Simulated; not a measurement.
# Charge state 0 of V_F (site 2) in YF3 (Pnma), part 2 of 2

Wanted: the geometry of V_F (site 2) at charge 0 in YF3 (Pnma), and the states that it brings. We take a cell of 64 host atoms with 1 F taken out.

Plane-wave PAW DFT, PBEsol; relaxation and single points of a defect supercell.

So far: The structure; Geometry, PBEsol.

### Step 3. Single point

Level of this step: plane-wave PAW DFT, PBEsol; single point of a neutral defect supercell on the structure relaxed with PBEsol.

The relaxed structure is kept and the sampling changed to a 2×2×2 shifted mesh. This run also reports how far each state near the gap is spread, and the spin density at the nuclei.

The sampling is now a 2×2×2 shifted mesh.

q0_M1.point/input.yaml

```yaml
crystal:
  checkpoint: "../q0_M1.relax.run"
  host: checkpoint
basis:
  ecutwfc: 420
  xc_grid: 2
hamiltonian:
  xc: pbesol
kpoints:
  mp_grid: { grid: [2, 2, 2], shift: [0.5, 0.5, 0.5] }
magnetization:
  spin_polarized: true
  initial_magnetization: 1
  spin_locking: { lock_magnetization: hard }
scf:
  occupations: { method: fermi_dirac, width: 0.01 }
  max_iter: 80
output:
  forces: true
  eigenvalues: true
  charged_corrections:
    epsilon: [2.82, 2.74, 2.68]
    static_epsilon: [10.04, 9.91, 15.72]
    defect_position: [0.614242, 0.448697, 0.690678]
  eigenstates: { localisation: true }
  populations: true
  efg: {}
checkpoint:
  read: "../q0_M1.relax.run"
  write: "../q0_M1.point.run"
  compress: false
  write_wavefunctions: false
  write_every: 100000
```

On the command line:

```sh
dft run input.yaml --threads 4 --pin off --max-ram 6594MiB --backend cpu --events-out ev --progress --plain --runs-dir out
```

Numbers of over 12 decimals in the logs are rounded to 6 here.

Output:

```text
[...]
crystal.checkpoint: the structure is that of <dir>, a `relax` run, at its step 5: its result, under pbesol at a charge of 0 e; 63 atoms read, 0 with a starting moment; crystal.structure_sha256 for this input is
Y: output.efg is read without spin–orbit coupling, which moves field gradients at and beside such atoms by some per cent and up to a factor of two; PAW files take it under magnetization.noncollinear and magnetization.spin_orbit
[...]
Crystal: 63 atoms, lattice volume = 756.720 Å³
Basis set: ecut = 420 eV, 14795 PW (Γ), exchange–correlation on 128×128×120 points (8 copies of the dense FFT grid, shifted against one another)
Bands: 316, of which v1, the nominal top of the filled ones, is band 253 counted from 1 (252 counted from 0)
Symmetry: 1 space group operations
[...]
k-points: 4 of 8 (time reversal used)
[...]
Stability of the state it starts from, as read at its close in the collinear treatment: not read negative (Ritz values of 1 − χ₀K, real part plus size of imaginary part, from 1.1 to 1.6, by its mixing steps under no symmetry); [...]
Starting moments: Σ|m| = 1 μB on 63 of 63 sites; this step starts from the density that it was given
[...]
iter 1 solved again at ethr=1.49e-7 eV; its pass at ethr=3.10e-3 eV (dr2=7.51e-4 eV) is discarded
[...]
SCF iter   7: F=-98470.137046 eV  HF=-98470.137046 eV  |F-HF|=8.59e-10  |Δ(HF+E_count)|=  8.15e-10  Δρ=2.64e-7 (↑2.62e-7 ↓2.64e-7)  dr2=2.23e-9  dr2_m=6.36e-11  M=1.000 μB ∫|m|=1.018 μB  ethr=5.13e-12  ⟨swp⟩=2.5  Hψ=4818  notcnv=0
SCF 1 converged in 7 iterations: F = -98470.137046 eV  dr2 = 2.23e-9
[...]
SCF converged after 7 iterations
[...]
Magnetization: 1.0000 μB (253.0000 up, 252.0000 down)
Absolute magnetization: 1.0198 μB (∫|ρ↑−ρ↓|, with the PAW one-centre terms)
[...]
Per-site moments (μB) at R_I (Å): [(0.000211599, 0.941459), (0.000496296, 0.939228), (0.000101726, 0.941087), [... 60 left out ...]
Free energy (F): -98470.137046 eV
[...]
Internal energy: -98470.137046 eV  (E = F + TS)
E sigma→0 (E₀):  -98470.137046 eV
Fermi energy:    11.607352 (↑ 12.138934, ↓ 8.842785) eV
[...]
--- Forces (eV/Å), atoms counted from 1 ---
  atom   1  Y      0.00592601     0.00686275     0.00229518
  atom   2  Y     -0.00064983    -0.00386609     0.01024275
  [... 19 atoms left out ...]
  atom  22  F      0.01570280     0.00977368    -0.01872267
  [... 5 atoms left out ...]
  atom  28  F     -0.00046145    -0.01715431    -0.00588809
  [... 7 atoms left out ...]
  atom  36  Y      0.00381842    -0.01161675    -0.00469198
  atom  37  Y      0.00512126     0.02147663    -0.00734773
  [... 2 atoms left out ...]
  atom  40  Y     -0.03660751    -0.00144098    -0.00187944
  [... 1 atom left out ...]
  atom  42  F      0.00063597     0.00186900     0.00812425
  [... 4 atoms left out ...]
  atom  47  F     -0.00504313    -0.01131121     0.00817391
  [... 2 atoms left out ...]
  atom  50  F      0.00471038    -0.00112920     0.00869656
  atom  51  F     -0.01210020    -0.00500945    -0.01349385
  [... 7 atoms left out ...]
  atom  59  F      0.00617219     0.00781081     0.00257143
  [... 4 atoms left out ...]
  max |Σ_I F_I| component: 1.26e-5 eV/Å
--- PAW observables at the nuclei: V_zz in 10²¹ V/m², potentials from the cell's mean, atoms counted from 1 ---
  [... 42 lines on atoms farther from the defect left out ...]
  atom  22  F  V_zz =    -5.601005   η = 0.5637   by run symmetry: allowed
            electrostatic potential = -739.928905 V   contact ρ = 3109.077739 e/Å³   contact ρ_s (e/Å³): all electrons +0.136870, valence +0.159223
  [... 10 lines on atoms farther from the defect left out ...]
  atom  28  F  V_zz =    -4.714207   η = 0.6112   by run symmetry: allowed
[...]
atom  36  Y  V_zz =    +6.122371   η = 0.6097   by run symmetry: allowed
[...]
atom  37  Y  V_zz =    -7.556748   η = 0.9263   by run symmetry: allowed
[...]
atom  40  Y  V_zz =    +6.231745   η = 0.7225   by run symmetry: allowed
[...]
atom  42  F  V_zz =    -5.281353   η = 0.6058   by run symmetry: allowed
[...]
atom  47  F  V_zz =    -5.528713   η = 0.4275   by run symmetry: allowed
[...]
atom  50  F  V_zz =    -5.691435   η = 0.2971   by run symmetry: allowed
[...]
atom  51  F  V_zz =    -5.330650   η = 0.4539   by run symmetry: allowed
[...]
atom  59  F  V_zz =    -5.094227   η = 0.3794   by run symmetry: allowed
[...]
--- Band table (eV; the first three rows and the last of 8) ---
[...]
[... further k-points left out ...]
--- Löwdin populations: 63 sites ---
  site symbol       q [e]    m [muB]
     0      Y      9.6299     0.0030
     1      Y      9.6283     0.0031
  [... 19 atoms left out ...]
    21      F      7.4427     0.0055
  [... 5 atoms left out ...]
    27      F      7.4215     0.0059
  [... 7 atoms left out ...]
    35      Y      9.7613     0.2855
    36      Y      9.7484     0.2617
  [... 2 atoms left out ...]
    39      Y      9.7487     0.2665
  [... 1 atom left out ...]
    41      F      7.4142     0.0039
  [... 4 atoms left out ...]
    46      F      7.4133     0.0032
  [... 2 atoms left out ...]
    49      F      7.4437     0.0033
    50      F      7.4433     0.0033
  [... 7 atoms left out ...]
    58      F      7.4197     0.0056
  [... 4 atoms left out ...]
  spilling = 0.002811 (of n_electrons = 505.000000)
```

Run time: 84 s. Hardware: 4 threads of Intel Xeon Platinum 8375C at 2.90GHz (Ice Lake), shared host; peak memory 4.7 GiB; 5.3 min of CPU time.

Under PBEsol at a 2×2×2 shifted mesh the largest force component on this structure is 0.04 eV/Å.

From eigenstates.tsv, first k-point; energies on the run's zero. The participation number counts the atoms that a state is spread over, of 63; bands count from 0.

```tsv
spin	band	energy (eV)	occupation	participation	largest share on	share
down	246	5.323	1.00	30.6	F14	0.07
down	247	5.334	1.00	25.1	F27	0.09
down	248	5.350	1.00	19.2	F54	0.12
down	249	5.369	1.00	27.1	F18	0.10
down	250	5.380	1.00	28.0	F21	0.06
down	251	5.394	1.00	25.0	F49	0.12
down	252	12.252	0.00	8.8	Y36	0.19
down	253	13.452	0.00	28.5	Y3	0.08
down	254	13.484	0.00	26.4	Y37	0.09
down	255	13.510	0.00	26.6	Y7	0.09
down	256	13.525	0.00	23.9	Y35	0.12
up	247	5.332	1.00	24.2	F27	0.10
up	248	5.346	1.00	19.4	F54	0.12
up	249	5.365	1.00	25.5	F18	0.10
up	250	5.378	1.00	28.0	F21	0.06
up	251	5.392	1.00	25.7	F49	0.12
up	252	10.960	1.00	8.6	Y36	0.19
up	253	13.313	0.00	12.9	Y37	0.22
up	254	13.439	0.00	23.5	Y38	0.12
up	255	13.460	0.00	26.4	Y36	0.08
up	256	13.495	0.00	26.8	Y1	0.09
up	257	13.542	0.00	29.4	Y2	0.07
```

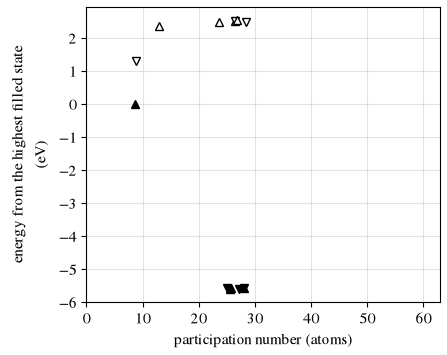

States next to the filling edge at the first k-point: energy against spread. Filled marks are occupied, open marks empty; triangles up and down are the spins.

Under PBEsol at the first k-point of a 2×2×2 shifted mesh, the highest filled state is spin up, spread over 9 of 63 atoms, and the lowest empty one, 1.29 eV above it, is spin down, spread over 9 of 63 atoms.

Löwdin populations of the atoms near the centre, and their excess over far atoms of the same element, which can also hold differences between inequivalent host sites (the log counts sites from 0):

```tsv
atom	distance from the centre (Å)	electrons	excess
Y36	2.28	9.761	0.134
Y40	2.28	9.749	0.122
Y37	2.30	9.748	0.121
F47	2.43	7.413	-0.017
F22	2.52	7.443	0.013
F59	2.53	7.420	-0.010
F42	2.53	7.414	-0.016
F28	2.53	7.422	-0.008
```

The largest moments in the atoms' spheres: Y36 0.07, Y40 0.06, Y37 0.05, F22 0.01, F28 0.01, F59 0.01 μB.

Isotropic hyperfine couplings from the contact spin densities (Fermi contact term with core polarisation, no dipolar part), the largest:

```tsv
atom	isotope	distance from the centre (Å)	contact spin density (e/Å³)	A (MHz)
F22	19F	2.52	0.137	85.3
F28	19F	2.53	0.129	80.5
F59	19F	2.53	0.120	74.9
F47	19F	2.43	0.0971	60.5
F50	19F	2.74	0.0872	54.3
F42	19F	2.53	0.0811	50.5
Y36	89Y	2.28	1.49	-48.5
Y40	89Y	2.28	1.43	-46.6
Y37	89Y	2.30	1.40	-45.6
F18	19F	4.33	0.0607	37.8
```

### Step 4. What came out

```yaml
charge: 0
total_moment: 1.00 μB, locked in the input
energy_gained_in_the_first_finished_relaxation_of_this_state_as_set_up: 1.14 eV, from the randomly displaced start
largest_displacement_from_the_ideal_sites: 0.07 Å
atoms_nearest_to_the_centre: Y 2.28, Y 2.28, Y 2.30, F 2.43, F 2.52, F 2.53, F 2.53, F 2.53 Å
highest_filled_state_at_the_first_k_point: spin up, spread over 9 of 63 atoms
lowest_empty_state_at_the_first_k_point: 1.29 eV above it, spin down, spread over 9 of 63 atoms
largest_contact_hyperfine_coupling: 85 MHz (19F, F22)
```

What this shows: At charge 0 the cell relaxes by 1.14 eV from its start (a figure that depends in part on that start) in its first finished relaxation; after the last one (PBEsol) atoms stand up to 0.07 Å from the ideal sites; at the first k-point the highest filled state is spread over 9 of 63 atoms and the lowest empty one lies 1.29 eV above it. place-levels (PBEsol) holds charge 0 at 1 μB, and puts (+1/0) at 5.76 eV and (0/−1) at 6.56 eV above the valence top, with a gap of 7.89 eV. The energy fell by 1.136 eV from the randomly displaced start; against the sites as typed, F47 ends farthest off, by 0.07 Å, once the mean shift is taken out. Keep in mind: the images are only 8.7 Å apart; PBEsol makes the gap too small and tends to spread out bound carriers.

[Logs are printed without paths, hosts, clocks, repeated set-up lines and the standing remarks that a program may print on its own settings, such as how far it seeks lower states.]

[Hosts, paths, dates, database ids (printed as entryN), source tags and the programs' standing remarks are cut or masked in the printed files.]

[A defect's name tells the site on which it was built; relaxed atoms can leave that site.]

[For some hosts the program warned that the k-mesh of the response run may be too coarse for force constants and the static dielectric constant; such warnings are not shown here.]
